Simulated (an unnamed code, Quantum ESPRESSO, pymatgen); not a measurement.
# RbAlF4: a ladder of relaxations against experiment, part 2 of 2

A determination of RbAlF4 (doi:10.1088/0022-3719/15/2/004, 1982; from the Crystallography Open Database) has the symmetry P4/mbm by its coordinates and, in the standard setting, a = 5.1227 Å, c = 6.2815 Å; the temperature isn't stated. Of 1 other database entry left by a screen for date, conditions and known doubts (one for each paper, copies merged, outliers from papers on other subjects dropped), 1 agrees within 0.3 % on the edges; its volume differs by +0.1 %. The database also has entries of this formula in Pmmn, P4/mmm and I-4c2, which weren't examined. The runs start from another database entry of the same phase, not among these (a = 5.1375 Å, c = 6.2912 Å). The calculations give a static lattice, without the thermal and zero-point expansion that the measured cell holds, so a cell somewhat smaller than measured can be the better one. How near does each level of theory come, and at what cost?

Plane-wave DFT relaxations.

So far, conv a (Å): step 2 (PBEsol, the base run) 5.13; step 3 (LDA) 5.01; step 4 (PBEsol (QE, GBRV)) 5.12.

### 5. PBEsol (QE, PseudoDojo)

Level of this step: DFT, PBEsol, plane waves, PseudoDojo 0.4.1 norm-conserving potentials, scalar-relativistic, no spin, cell and ions relaxed at zero pressure, no thermal or zero-point expansion (Quantum ESPRESSO).

Another program, Quantum ESPRESSO, with other potentials tests how much of the PBEsol result belongs to the implementation.

pw.in reads:

```
&control
  calculation = 'vc-relax'
  pseudo_dir = './'
  outdir = './tmp'
  disk_io = 'none'
  tstress = .true.
  tprnfor = .true.
  forc_conv_thr = 3.89e-04
  etot_conv_thr = 1.0e-4
  nstep = 60
/
&system
  ibrav = 0
  nat = 12
  ntyp = 3
  ecutwfc = 84
  ecutrho = 336
  occupations = 'smearing'
  smearing = 'fd'
  degauss = 0.00367
/
&electrons
  conv_thr = 6.0e-08
  mixing_beta = 0.4
  electron_maxstep = 120
/
&ions
/
&cell
  press_conv_thr = 0.15
/
ATOMIC_SPECIES
  Rb 85.468 Rb.upf
  Al 26.982 Al.upf
  F 18.998 F.upf
CELL_PARAMETERS angstrom
  5.13750000 0.00000000 0.00000000
  0.00000000 5.13750000 0.00000000
  0.00000000 0.00000000 6.29120000
ATOMIC_POSITIONS crystal
  Rb 0.00000000 0.50000000 0.50000000
  Rb 0.50000000 0.00000000 0.50000000
  Al 0.00000000 0.00000000 0.00000000
  Al 0.50000000 0.50000000 0.00000000
  F 0.28010000 0.21990000 0.00000000
  F 0.78010000 0.28010000 0.00000000
  F 0.71990000 0.78010000 0.00000000
  F 0.21990000 0.71990000 0.00000000
  F 0.00000000 0.00000000 0.27710000
  F 0.50000000 0.50000000 0.72290000
  F 0.00000000 0.00000000 0.72290000
  F 0.50000000 0.50000000 0.27710000
K_POINTS automatic
  5 5 4 0 0 0
```

Launch:

```
$ OMP_NUM_THREADS=1 mpirun -n 4 pw.x -nk 4 -in pw.in > pw.x.log
```

Numbers of over 12 decimals in the logs are rounded to 6 here.

Log:

```text
[banner, memory and clock lines left out]
Program PWSCF v.7.5 starts

          URL

     Message from routine setup:
     using ibrav=0 with symmetry is DISCOURAGED, use correct ibrav instead

     G-vector sticks info

     bravais-lattice index     =            0
     lattice parameter (alat)  =       9.7085  a.u.
     unit-cell volume          =    1120.5565 (a.u.)^3
     number of atoms/cell      =           12
[...]
Total force =     0.000162     Total SCF correction =     0.000012

     Computing stress (Cartesian axis) and pressure

          total   stress  (Ry/bohr**3)                   (kbar)     P=       -0.10
[...]
0.00000000  -0.00000044   0.00000000            0.00       -0.06        0.00
   0.00000000   0.00000000  -0.00000112            0.00        0.00       -0.17

     Message from routine punch:
     Nothing written, as per user request (disk_io='none')

     [... timings left out ...]
[key lines of the parts left out:]
!    total energy              =    -512.01087853 Ry
the Fermi energy is     5.8789 ev
convergence has been achieved in  11 iterations
```

Conventional cell: a = 5.1195 Å (-0.06 %), c = 6.2915 Å (+0.16 %); volume 13.741 Å³ an atom.

PBEsol (QE, PseudoDojo): volume error 0.0 %, against +0.4 % for PBEsol; the edges move by 0.18 % at most.

### 6. PBEsol-D3(BJ)

Semilocal functionals miss long-range dispersion, so an attractive term is added, which should shrink the cell.

input.yaml reads:

```yaml
crystal:
  lattice:
    - [5.1375, 0.0, 0.0]
    - [0.0, 5.1375, 0.0]
    - [0.0, 0.0, 6.2912]
  atoms:
    - { symbol: Rb, position: [0.0, 0.5, 0.5] }
    - { symbol: Rb, position: [0.5, 0.0, 0.5] }
    - { symbol: Al, position: [0.0, 0.0, 0.0] }
    - { symbol: Al, position: [0.5, 0.5, 0.0] }
    - { symbol: F, position: [0.2801, 0.2199, 0.0] }
    - { symbol: F, position: [0.7801, 0.2801, 0.0] }
    - { symbol: F, position: [0.7199, 0.7801, 0.0] }
    - { symbol: F, position: [0.2199, 0.7199, 0.0] }
    - { symbol: F, position: [0.0, 0.0, 0.2771] }
    - { symbol: F, position: [0.5, 0.5, 0.7229] }
    - { symbol: F, position: [0.0, 0.0, 0.7229] }
    - { symbol: F, position: [0.5, 0.5, 0.2771] }
kpoints:
  mp_grid: { grid: [5, 5, 4] }
scf:
  occupations: { method: fermi_dirac, width: 0.05 }
hamiltonian:
  xc: pbesol
  pseudopotentials: { kind: paw, paw: { folder: soft_1 }, xc_functional: pbe }
  dispersion: d3bj
relax:
  f_tol: 0.01
  max_steps: 60
  cell: { stress_tol: 0.02 }
output:
  forces: true
  stress: true
```

Launch:

```
$ dft run input.yaml --threads 4 --pin off --max-ram 8192MiB --backend cpu --events-out ev --progress --plain --runs-dir out
```

Log:

```text
[...]
Crystal: 12 atoms, lattice volume = 166.049 Å³
Basis set: ecut = 420 eV, 3237 PW (Γ), exchange–correlation on 72×72×90 points (8 copies of the dense FFT grid, shifted against one another)
Bands: 52, of which v1, the nominal top of the filled ones, is band 40 counted from 1 (39 counted from 0)
Symmetry: 16 space group operations
[...]
k-points: 18 of 100
[...]
- { symbol: F, position: [0.801159, 0.301159, -3.6477851577245218e-19] }
    - { symbol: F, position: [0.698841, 0.801159, -3.6477851577245218e-19] }
    - { symbol: F, position: [0.198841, 0.698841, -3.6477851577245218e-19] }
    - { symbol: F, position: [-4.2910840241113218e-19, 1.4069127947905965e-19, 0.283671] }
    - { symbol: F, position: [0.5, 0.5, 0.716329] }
    - { symbol: F, position: [-4.2910840241113218e-19, 1.406912794790597e-19, 0.716329] }
    - { symbol: F, position: [0.5, 0.5, 0.283671] }
[key lines of the parts left out:]
SCF converged after 7 iterations
Free energy (F): -13906.128287 eV
Fermi energy:    5.959774 eV
P = ⅓ Tr σ = -0.0134 GPa (-0.134 kbar)
```

Elapsed: 18 s, on 4 threads; peak memory 0.64 GiB; 68 s of CPU time.

Conventional cell: a = 5.0811 Å (-0.81 %), c = 6.2261 Å (-0.88 %); volume 13.395 Å³ an atom.

PBEsol-D3(BJ): volume error -2.5 %, against +0.4 % for PBEsol; the edges move by 1.05 % at most.

### 7. r2SCAN+rVV10

r2SCAN+rVV10 changes the functional and adds a dispersion term at once. The cutoff is 500 eV.

Edit input.yaml of step 6 so:

```diff
@@ -23,5 +23,5 @@
 hamiltonian:
-  xc: pbesol
-  pseudopotentials: { kind: paw, paw: { folder: soft_1 }, xc_functional: pbe }
-  dispersion: d3bj
+  xc: r2scan
+  pseudopotentials: { kind: paw, paw: { folder: soft_1 } }
+  dispersion: rvv10
 relax:
```

Log:

```text
[...]
Crystal: 12 atoms, lattice volume = 166.049 Å³
Basis set: ecut = 500 eV, 4227 PW (Γ), exchange–correlation on 180×180×216 points (64 copies of the dense FFT grid, shifted against one another)
Bands: 52, of which v1, the nominal top of the filled ones, is band 40 counted from 1 (39 counted from 0)
Symmetry: 16 space group operations
[...]
k-points: 18 of 100
[...]
- { symbol: F, position: [0.300029, 0.199971, 1.8382539377509398e-19] }
    - { symbol: F, position: [0.800029, 0.300029, 1.8382539377509398e-19] }
    - { symbol: F, position: [0.699971, 0.800029, 1.8382539377509398e-19] }
    - { symbol: F, position: [0.199971, 0.699971, 1.8382539377509398e-19] }
    - { symbol: F, position: [0, 0, 0.282284] }
    - { symbol: F, position: [0.5, 0.5, 0.717716] }
    - { symbol: F, position: [0, 0, 0.717716] }
    - { symbol: F, position: [0.5, 0.5, 0.282284] }
[key lines of the parts left out:]
SCF converged after 7 iterations
Free energy (F): -14129.042974 eV
Fermi energy:    5.929782 eV
P = ⅓ Tr σ = 0.0122 GPa (0.122 kbar)
```

Run time: 52 s. Hardware: 4 threads; peak memory 1.1 GiB.

The PAW files were generated with PBE; the program regenerates their frozen core for this functional.

Conventional cell: a = 5.0791 Å (-0.85 %), c = 6.2364 Å (-0.72 %); volume 13.407 Å³ an atom.

r2SCAN+rVV10: volume error -2.4 %, against +0.4 % for PBEsol; the edges move by 0.97 % at most.

### 8. Side by side

```csv
run,Δa (%),Δc (%),c/a,ΔV (%),largest atom shift from the start (Å),wall time
PBEsol,+0.12,+0.17,1.2268,+0.4,0.103,18 s
LDA,-2.13,-2.18,1.2255,-6.3,0.169,21 s
"PBEsol (QE, GBRV)",-0.04,+0.09,1.2277,0.0,0.113,-
"PBEsol (QE, PseudoDojo)",-0.06,+0.16,1.2289,0.0,0.099,-
PBEsol-D3(BJ),-0.81,-0.88,1.2254,-2.5,0.151,18 s
r2SCAN+rVV10,-0.85,-0.72,1.2279,-2.4,0.143,52 s
```

The measured c/a is 1.2262. Shifts are changes of fractional coordinates times the final cell. The unnamed code times are on 4 threads of Intel Xeon Platinum 8375C at 2.90GHz (Ice Lake), shared host.

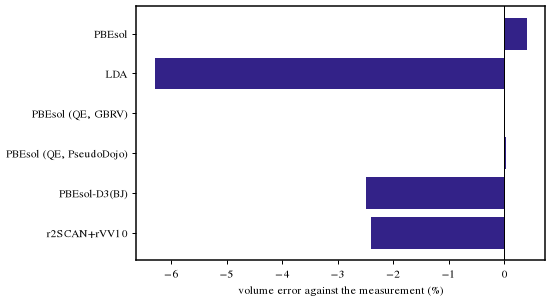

Volume error of each run; bars to the left are cells smaller than measured.

### 9. What came out

```json
{
  "measured volume": "13.737 Å³ an atom",
  "range over the levels shown, base settings": "-6.3 to +0.4 %",
  "a, PBEsol": "5.1288 Å (measured 5.1227 Å)",
  "c, PBEsol": "6.2920 Å (measured 6.2815 Å)"
}
```

What this shows: Among the levels shown here at base settings, second runs of a level in another program or with other potentials apart, nearest the measured volume is PBEsol (+0.4 %) and furthest LDA (-6.3 %). Thermal and zero-point motion add to the measured volume, from a few tenths of a percent in stiff or open networks to a few percent in soft salts, soft metals and crystals of the lightest elements, and a static lattice lacks it, so the fair target lies somewhat below the measured value, by an amount that wasn't calculated. The order among levels that lie close together is therefore not settled, and convergence was looked at for the base level at most. PBEsol adds 6.7 points of volume to LDA, and the two bracket it. Dispersion changes the volume by -2.9 points in PBEsol-D3(BJ). PBEsol (QE, GBRV) lands -0.4 points from the PBEsol run in the unnamed code; its own cutoff and mesh weren't tested. PBEsol (QE, PseudoDojo) lands -0.4 points from the PBEsol run in the unnamed code; its own cutoff and mesh weren't tested. No denser mesh or higher cutoff was run at the base level, so convergence in that isn't shown. Entries of lower symmetry may be the phase that is stable on cooling, which a static calculation would prefer. Among the unnamed-code levels shown, wall times run from 18 s (PBEsol-D3(BJ)) to 52 s (r2SCAN+rVV10); they depend on the number of relaxation steps and on a shared host as well as on the functional. The series held 1 more run that this account leaves out. A further level at base settings is among them, so «nearest», «furthest» and the ranges hold for the levels shown alone.

[Logs are printed without paths, hosts, clocks, repeated set-up lines and the standing remarks that a program may print on its own settings, such as how far it seeks lower states.]

[Hosts, paths, dates, database ids (printed as entryN), source tags and the programs' standing remarks are cut or masked in the printed files.]

[Quantum ESPRESSO's closing line is left out.]
